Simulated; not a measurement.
# ZnSe (Stilleite, F-43m): modes against uniaxial strain along [110], part 2 of 3

Aim: how do the optical modes of ZnSe (Stilleite, F-43m) shift and split under this strain?

DFT LDA, scalar-relativistic, plane waves, PAW; PAW set soft_1.

So far. Step 3 (Tight relaxation): The forces vanish by symmetry and the pressure is -0.002 GPa, within the tolerances set. The cell now holds 21.57 Å³/atom.

### 4. Modes at rest

The modes at rest are the reference of the series, and the response to a field gives the dielectric tensor and the Born charges.

The input, input.yaml:

```yaml
crystal:
  lattice:
    - [0.0, 2.7836754256, 2.7836754256]
    - [2.7836754256, 0.0, 2.7836754256]
    - [2.7836754256, 2.7836754256, 0.0]
  atoms:
    - { symbol: Zn, position: [0.0, 0.0, 0.0] }
    - { symbol: Se, position: [0.75, 0.75, 0.75] }
kpoints:
  mp_grid: { grid: [12, 12, 12] }
hamiltonian:
  xc: lda
  pseudopotentials: { kind: paw, paw: { folder: soft_1 }, xc_functional: pbe }
scf:
  occupations: { method: fixed }
output:
  eigenvalues: true
phonons:
  method: dfpt
  dielectric: true
  rigid_motions: translations
```

Command:

```console
dft run input.yaml --threads 4 --pin off --max-ram 10240MiB --backend cpu --events-out ev --progress --plain --runs-dir out
```

Numbers of over 12 decimals in the logs are rounded to 6 here.

The program printed:

```text
[...]
Crystal: 2 atoms, lattice volume = 43.141 Å³
Basis set: ecut = 420 eV, 869 PW (Γ), exchange–correlation on 54×54×54 points (8 copies of the dense FFT grid, shifted against one another)
Bands: 18, of which v1, the nominal top of the filled ones, is band 14 counted from 1 (13 counted from 0)
Symmetry: 24 space group operations
k-points: 280 of 1728 (irreducible under 4 space group operations, time reversal used)
[...]
SCF iter   1: F=—  HF=-8631.206151 eV  |F-HF|=—  |Δ(HF+E_count)|=         —  Δρ=5.96e-2  dr2=9.82e-1  ethr=3.10e-3  ⟨swp⟩=4.3  Hψ=24221  notcnv=0  defer=445
[...]
SCF iter  10: F=-8630.861499 eV  HF=-8630.861499 eV  |F-HF|=3.64e-12  |Δ(HF+E_count)|=  6.18e-11  Δρ=5.99e-8  dr2=5.15e-13  ethr=1.00e-12  ⟨swp⟩=8.0  Hψ=31766  notcnv=0
SCF 1 converged in 10 iterations: F = -8630.861499 eV  dr2 = 5.15e-13
[...]
NSCF: frozen V_eff on 1 k-points
DFPT response loops at Γ: preconditioner auto → none (the input reference at scf.mixing.eps_inf says where Resta's filter doesn't serve); β = 0.50; Broyden in place of MSR1
── the response to a field inside a basis, on 14×14×14 k-points: an SCF that follows is theirs, and a resumed run solves both again ──
Bands: 15, of which v1, the nominal top of the filled ones, is band 14 counted from 1 (13 counted from 0)
k-points: 280
[...]
Eigensolver: Dense (280 Hₖ)
SCF iter   1: F=—  HF=-8630.860051 eV  |F-HF|=—  |Δ(HF+E_count)|=         —  Δρ=1.40e-4  dr2=2.66e-6  ethr=1.00e-1
[...]
SCF iter   4: F=-8630.860049 eV  HF=-8630.860049 eV  |F-HF|=1.92e-8  |Δ(HF+E_count)|=   1.64e-6  Δρ=1.12e-5  dr2=2.84e-8  ethr=9.51e-9
SCF 1 converged in 4 iterations: F = -8630.860049 eV  dr2 = 2.84e-8
[...]
WARN: field response: ε∞ stands inside a basis, on 14×14×14 points; the force constants stand on the 12×12×12 k-mesh, whose period is 12.18 times the interband length at k = (0.0000, 0.0000, 0.0000), direct gap 1.247 eV, under 14: take them and everything formed from them as unconverged, and compare with a denser kpoints.mp_grid
SCF converged after 10 iterations
Free energy (F): -8630.861499 eV
[...]
Internal energy: -8630.861499 eV  (E = F + TS)
E sigma→0 (E₀):  -8630.861499 eV
Fermi energy:    6.957139 eV
[...]
--- Band table (eV; the first three rows and the last of 280) ---
  k-point 0: bands = [... 10 lower, 0.5018, 6.9571, 6.9571, 6.9571, 8.2039, 12.6539, 12.6539, 12.6539]
  k-point 1: bands = [... 10 lower, 0.5009, 6.1518, 6.8776, 6.8776, 8.8493, 12.5880, 12.7854, 12.7854]
  k-point 2: bands = [... 10 lower, 0.4996, 4.9175, 6.6758, 6.6758, 9.4944, 12.7575, 13.0855, 13.0855]
  k-point 279: bands = [... 10 lower, 0.8476, 1.9404, 3.9327, 3.9994, 12.3058, 12.6434, 13.8858, 14.5188]
--- Phonons (Γ-DFPT): 2 representative perturbations + reference, on 280 of 1728 k-points (Σ response iterations 7) ---
  k mesh reduced under 4 symmetry operations, with k and −k counted as one. Each operation leaves every solved perturbation unchanged. A smaller set is not considered because the run solves the response to a homogeneous field
  ASR residual: 4.223e-5 → 0.000e0 eV/Å²; symmetrization residual: 4.508e-6 eV/Å²
  ASR residual per site (eV/Å²): 2.48e-5 4.22e-5
  Γ frequencies (cm⁻¹): 0.00 0.00 0.00 217.80 217.80 217.80
  ε∞ (high-frequency dielectric tensor):
        7.507269     0.000000     0.000000
        0.000000     7.507269     0.000000
        0.000000     0.000000     7.507269
  ε⁰ (static dielectric tensor: ions relaxed, cell fixed):
       10.112545     0.000000     0.000000
        0.000000    10.112545    -0.000000
        0.000000    -0.000000    10.112545
  ε⁰ − ε∞ (ionic part):
        2.605276     0.000000    -0.000000
        0.000000     2.605276    -0.000000
       -0.000000    -0.000000     2.605276
  softest optical mode at Γ: 217.80 cm⁻¹; the repairs (sum rule, projections) moved no ω² at Γ by more than (0.51 cm⁻¹)²
  Born effective charges Z* (e; rows j = field, columns β = displacement):
    site 0:
         1.96861    0.00000   -0.00000
         0.00000    1.96861   -0.00000
         0.00000   -0.00000    1.96861
    site 1:
        -1.96861   -0.00000    0.00000
        -0.00000   -1.96861    0.00000
        -0.00000    0.00000   -1.96861
  Z* charge neutrality: 3.259e-4 e pre-enforcement
  solved inside a basis spanned on kpoints, on 14×14×14 k-points transformed towards the longest dipole: ε∞ is read to err by 2.0e-2, Z* by 1.7e-2 e (field_mesh: kpoints solves on kpoints); Z* is corrected for what the basis lacks
  optical modes at Γ without the LO–TO term, one row a degenerate level:
      ω (cm⁻¹)  modes    IR ((D/Å)²/amu)
        217.80      3             7.4991
  optical modes at Γ + LO–TO along q̂ = [1.0000, 0.0000, 0.0000]:
      ω (cm⁻¹)  modes    IR ((D/Å)²/amu)
        217.80      2             4.9994
        252.78      1             2.4997
  optical modes at Γ + LO–TO along q̂ = [0.0000, 1.0000, 0.0000]:
      ω (cm⁻¹)  modes    IR ((D/Å)²/amu)
        217.80      2             4.9994
        252.78      1             2.4997
  optical modes at Γ + LO–TO along q̂ = [0.0000, 0.0000, 1.0000]:
      ω (cm⁻¹)  modes    IR ((D/Å)²/amu)
        217.80      2             4.9994
        252.78      1             2.4997
```

Wall time 64 s (4 threads of Arm Neoverse V1, shared host); peak memory 1.3 GiB.

In the SCF lines HF is the Harris–Foulkes energy and dr2 the Hartree energy of the density residual, in eV; the loop may stop once dr2 is under the threshold and the program's other checks hold. Hψ counts applications of the Hamiltonian.

This step gave:

* sum-rule residual before enforcement: 4.22e-5 eV/Å²
* miss of the charge sum rule: 3.26e-4 e
* estimated error of the dielectric tensor: 0.02001
* estimated error of the Born charges: 0.01683 e
* point group: -43m
* highest optical mode at the zone centre (no LO-TO term): 217.8 cm⁻¹
* lowest optical zone-centre mode: 217.8 cm⁻¹
* mean high-frequency dielectric constant: 7.507
* largest Born charge (third of the trace): 1.969 e
* mean static dielectric constant: 10.11
* top of the zone-centre spectrum with the field: 252.8 cm⁻¹

Without the LO-TO term. Patterns of degenerate modes are one choice out of their space. The modes at Γ (shares of kinetic energy by element, %):

```tsv
mode	frequency (cm⁻¹)	symmetry	Zn %	Se %
1	0.0	acoustic	45	55
2	0.0	acoustic	45	55
3	0.0	acoustic	45	55
4	217.8	T2	55	45
5	217.8	T2	55	45
6	217.8	T2	55	45
```

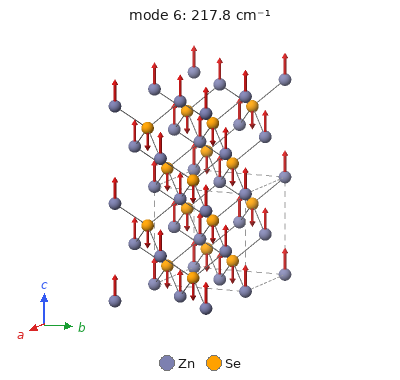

Displacement patterns of mode 6 at Γ; arrows are exaggerated. Bonds to atoms that aren't drawn are left out. 2×1×2 conventional cells are drawn. Some periodic images of atoms are drawn too.

Optical modes at the zone centre, without and with the macroscopic field of the longitudinal modes; each column is sorted by frequency, so a row need not hold one and the same mode. Modes with and without the field, by row:

```tsv
rank among optical modes	no field (cm⁻¹)	q along (1, 0, 0) (cm⁻¹)
1	217.8	217.8
2	217.8	217.8
3	217.8	252.8
```

Born charge (rows field, columns displacement) (e), principal values of the symmetric part by kind of site:

```tsv
atom	atoms with these values	low	middle	high	mean
Zn1	1	1.97	1.97	1.97	1.97
Se2	1	-1.97	-1.97	-1.97	-1.97
```

In full for Se2:

```
-1.97  0.00  0.00
 0.00 -1.97  0.00
 0.00  0.00 -1.97
```

High-frequency dielectric tensor:

```
7.51 0.00 0.00
0.00 7.51 0.00
0.00 0.00 7.51
```

Static dielectric tensor (ions relaxed, fixed cell):

```
10.11  0.00  0.00
 0.00 10.11  0.00
 0.00  0.00 10.11
```

Transverse modes. Infrared lines, with heights relative to the strongest:

```tsv
position (cm⁻¹)	label	relative intensity
218	T2	100
```

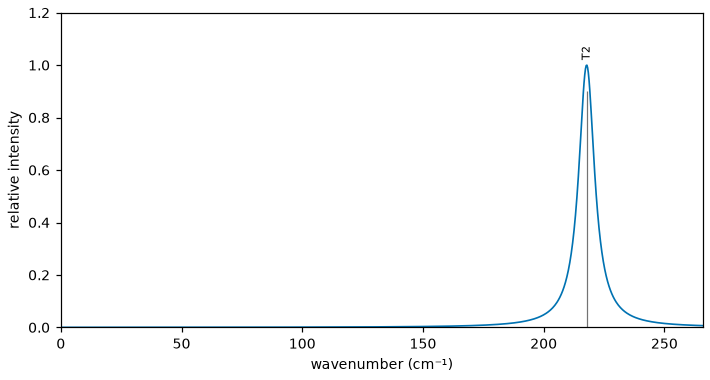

The infrared spectrum, broadened with Lorentzians of width 8 cm⁻¹; bars mark the lines.

Before it was imposed, the acoustic sum rule was missed by 4.2e-5 eV/Å² and the charge sum rule by 3.3e-4 e. Small misses are needed for a sound result but don't prove that mesh and cutoff are converged. The lowest optical mode is real, 218 cm⁻¹.

The log warns of the k mesh: “the force constants stand on the 12×12×12 k-mesh, whose period is 12.18 times the interband length at k = (0.0000, 0.0000, 0.0000), direct gap 1.247 eV, under 14: take them and everything formed from them as unconverged”. So the frequencies of this run count as unconverged too.

### 5. Relaxation of a member: uniaxial strain of +4 % along [110]

The cell takes a uniaxial strain of +4 % along [110]. The strained length and the angles are held, while the rest of the cell and the atoms relax.

The input, input.yaml:

```yaml
crystal:
  lattice:
    - [0.0550922855, 2.8399301572, 2.7315701093]
    - [2.8399301572, 0.0550922855, 2.7315701093]
    - [2.8950224428, 2.8950224428, 1.0e-10]
  atoms:
    - { symbol: Zn, position: [-0.0025926567, -0.0025926567, 0.0025926567] }
    - { symbol: Se, position: [0.7525926567, 0.7525926567, 0.7474073433] }
  conventional_axes: [[0, 0, 1], [1, -1, 0], [1, 1, -1]]
kpoints:
  mp_grid: { grid: [12, 12, 12] }
hamiltonian:
  xc: lda
  pseudopotentials: { kind: paw, paw: { folder: soft_1 }, xc_functional: pbe }
scf:
  occupations: { method: gaussian, width: 0.02 }
output:
  forces: true
  stress: true
  eigenvalues: true
relax:
  adjacent_minimum: "off"
  f_tol: 0.001
  max_steps: 60
  cell: { stress_tol: 0.01, fix: [a, angles] }
```

The program printed:

```text
[...]
Crystal: 2 atoms, lattice volume = 44.045 Å³
Basis set: ecut = 420 eV, 889 PW (Γ)
Bands: 18, of which v1, the nominal top of the filled ones, is band 14 counted from 1 (13 counted from 0)
Symmetry: 4 space group operations
[...]
k-points: 280 of 1728 (time reversal used)
[...]
--- Relaxed structure (3 steps of the walk, 3 accepted, 1 SCFs on fresh bases) ---
[...]
cell:  # Å, volume = 43.7682 Å³
    - [0.054742, 2.840280, 2.713734]
    - [2.840280, 0.054742, 2.713734]
    - [2.8950224428, 2.8950224428, 1.0299205938116173e-10]
  atoms:
    - { symbol: Zn, position: [-0.00341301, -0.00341301, 0.00341301] }
    - { symbol: Se, position: [0.753413, 0.753413, 0.746587] }
[key lines of the parts left out:]
SCF converged after 6 iterations
Free energy (F): -8630.844201 eV
Fermi energy:    7.378489 eV
P = ⅓ Tr σ = -1.0561 GPa (-10.561 kbar)
```

Elapsed: 29 s, on 4 threads; peak memory 0.56 GiB.

Relaxation path:

```tsv
step	energy less that of the first step (eV)	largest force component (eV/Å)	pressure (GPa)	volume (Å³)
1	0.0000	0.0475	-1.43	44.04
2	-0.0006	0.0250	-1.16	43.85
3	-0.0007	0.0004	-1.06	43.77
4*	-0.0007	0.0005	-1.06	43.77
```

Relaxation steps marked * repeat the geometry before them on a plane-wave basis chosen anew for their cell, so energy and pressure can jump there.

Forces are held to the 4 operations that the run works with; a distortion that breaks them can't arise in this run.

```tsv
conventional cell, symmetrised	before	after	change
a (Å)	3.938	3.939	+0.0 %
b (Å)	4.094	4.094	+0.0 %
c (Å)	5.463	5.427	-0.7 %
volume (Å³/atom)	22.02	21.88	-0.6 %
```

The relaxed structure:

```
Zn Se
1.0
     0.05474    2.84028    2.71373
     2.84028    0.05474    2.71373
     2.89502    2.89502    0.00000
Zn Se
1 1
Cartesian
  0.0000 0.0000 -0.0185
  4.3425 4.3425 4.0891
```

This step gave:

```
pressure          : -1.056 GPa
gap on the k-mesh : 1.076 eV
volume per atom   : 21.88 Å³
```

The largest force component left is 0.48 meV/Å.

### 6. Zone-centre modes of the member: uniaxial strain of +4 % along [110]

The zone-centre modes follow for uniaxial strain of +4 % along [110].

input.yaml, the sections that differ from step 5:

```yaml
crystal:
  lattice:
    - [0.0547423623, 2.8402800804, 2.7137343095]
    - [2.8402800804, 0.0547423623, 2.7137343095]
    - [2.8950224428, 2.8950224428, 1.0e-10]
  atoms:
    - { symbol: Zn, position: [-0.0034130083, -0.0034130083, 0.0034130083] }
    - { symbol: Se, position: [0.7534130083, 0.7534130083, 0.7465869917] }
scf:
  occupations: { method: fixed }
output:
  eigenvalues: true
phonons:
  method: dfpt
# kpoints, hamiltonian: as in step 5
# relax: removed
```

The program printed:

```text
zone centre: on kpoints.mp_grid the ground state, and the responses unless they are solved on pairs of k-points, stand on 476 of the mesh's 1728 k-points, reduced under 2 symmetry operations, with k and −k counted as one. Each operation leaves every solved displacement unchanged or reverses it
[...]
Crystal: 2 atoms, lattice volume = 43.768 Å³
Basis set: ecut = 420 eV, 873 PW (Γ), exchange–correlation on 60×60×60 points (8 copies of the dense FFT grid, shifted against one another)
Bands: 18, of which v1, the nominal top of the filled ones, is band 14 counted from 1 (13 counted from 0)
Symmetry: 4 space group operations
k-points: 476 of 1728 (irreducible under 2 space group operations, time reversal used)
[...]
SCF iter   1: F=—  HF=-8631.193397 eV  |F-HF|=—  |Δ(HF+E_count)|=         —  Δρ=5.95e-2  dr2=9.94e-1  ethr=3.10e-3  ⟨swp⟩=4.3  Hψ=40965  notcnv=0  defer=781
[...]
SCF iter  10: F=-8630.844202 eV  HF=-8630.844202 eV  |F-HF|=1.09e-11  |Δ(HF+E_count)|=  1.56e-10  Δρ=1.61e-7  dr2=5.49e-12  ethr=1.00e-12  ⟨swp⟩=8.7  Hψ=54807  notcnv=0
SCF 1 converged in 10 iterations: F = -8630.844202 eV  dr2 = 5.49e-12
[...]
SCF converged after 10 iterations
Free energy (F): -8630.844202 eV
[...]
Internal energy: -8630.844202 eV  (E = F + TS)
E sigma→0 (E₀):  -8630.844202 eV
Fermi energy:    6.840423 eV
[...]
--- Band table (eV; the first three rows and the last of 476) ---
  k-point 0: bands = [... 10 lower, 0.3474, 6.5958, 6.8054, 6.8404, 7.9166, 12.2604, 12.4811, 12.7095]
  k-point 1: bands = [... 10 lower, 0.3459, 5.8581, 6.7091, 6.7252, 8.5787, 12.2630, 12.5646, 12.8197]
  k-point 2: bands = [... 10 lower, 0.3429, 4.6466, 6.5206, 6.5370, 9.2759, 12.3784, 12.9437, 13.0513]
  k-point 475: bands = [... 10 lower, 0.5739, 1.9392, 4.0496, 4.4534, 9.1914, 9.9461, 17.8105, 18.0266]
[...]
ASR residual: 1.794e-4 → 0.000e0 eV/Å²; symmetrization residual: 7.263e-6 eV/Å²
  ASR residual per site (eV/Å²): 1.79e-4 6.53e-6
  Γ frequencies (cm⁻¹): 0.00 0.00 0.00 207.09 209.87 217.35
  non-analytic LO–TO correction: not included (Born effective charges unavailable; polar crystals: no LO–TO splitting at Γ)
```

Elapsed: 59 s, on 4 threads; peak memory 1.3 GiB.

Numbers from this step:

```yaml
sum_rule_residual_before_enforcement: 1.79e-4 eV/Å²
point_group: mm2
highest_optical_mode_at_the_zone_centre_no_lo_to_term: 217.3 cm⁻¹
lowest_optical_zone_centre_mode: 207.1 cm⁻¹
```

Without the LO-TO term. Patterns of degenerate modes are one choice out of their space. Modes at Γ, with each element's share of the kinetic energy:

```tsv
mode	frequency (cm⁻¹)	symmetry	Zn %	Se %
1	0.0	acoustic	45	55
2	0.0	acoustic	45	55
3	0.0	acoustic	45	55
4	207.1	B2	55	45
5	209.9	A1	55	45
6	217.3	B1	55	45
```

Without the LO-TO term the lowest optical mode is real, 207 cm⁻¹, and the highest lies at 217.3 cm⁻¹.

### 7. Relaxation of a member: uniaxial strain of -4 % along [110]

The cell takes a uniaxial strain of -4 % along [110]. The strained length and the angles are held, while the rest of the cell and the atoms relax.

The input, input.yaml:

```yaml
crystal:
  lattice:
    - [-0.055887962, 2.7282163705, 2.8329924697]
    - [2.7282163705, -0.055887962, 2.8329924697]
    - [2.6723284084, 2.6723284084, 0.0]
  atoms:
    - { symbol: Zn, position: [0.0028045829, 0.0028045829, -0.0028045829] }
    - { symbol: Se, position: [0.7471954171, 0.7471954171, 0.7528045829] }
  conventional_axes: [[0, 0, 1], [1, -1, 0], [1, 1, -1]]
kpoints:
  mp_grid: { grid: [12, 12, 12] }
hamiltonian:
  xc: lda
  pseudopotentials: { kind: paw, paw: { folder: soft_1 }, xc_functional: pbe }
scf:
  occupations: { method: gaussian, width: 0.02 }
output:
  forces: true
  stress: true
  eigenvalues: true
relax:
  adjacent_minimum: "off"
  f_tol: 0.001
  max_steps: 60
  cell: { stress_tol: 0.01, fix: [a, angles] }
```

The program printed:

```text
[...]
Crystal: 2 atoms, lattice volume = 42.155 Å³
Basis set: ecut = 420 eV, 837 PW (Γ)
Bands: 18, of which v1, the nominal top of the filled ones, is band 14 counted from 1 (13 counted from 0)
Symmetry: 4 space group operations
[...]
k-points: 280 of 1728 (time reversal used)
[...]
k-point 279: bands = [... 10 lower, 0.8586, 1.8910, 4.6796, 5.1627, 9.8778, 10.9472, 17.9309, 18.7915]
--- Relaxed structure (4 steps of the walk, 4 accepted, 1 SCFs on fresh bases) ---
[...]
cell:  # Å, volume = 42.3995 Å³
    - [-0.056159, 2.728488, 2.848857]
    - [2.728488, -0.056159, 2.848857]
    - [2.672328, 2.672328, -4.716449904631643e-11]
  atoms:
    - { symbol: Zn, position: [0.00378116, 0.00378116, -0.00378116] }
    - { symbol: Se, position: [0.746219, 0.746219, 0.753781] }
[key lines of the parts left out:]
SCF converged after 6 iterations
Free energy (F): -8630.841883 eV
Fermi energy:    7.953824 eV
P = ⅓ Tr σ = 1.2215 GPa (12.215 kbar)
```

Wall time 33 s (4 threads); peak memory 0.56 GiB; 2.2 min of CPU time.

(Continued in part 3 of 3.)

[Logs are printed without paths, hosts, clocks, repeated set-up lines and the standing remarks that a program may print on its own settings, such as how far it seeks lower states.]

[Hosts, paths, dates, database ids (printed as entryN), source tags and the programs' standing remarks are cut or masked in the printed files.]
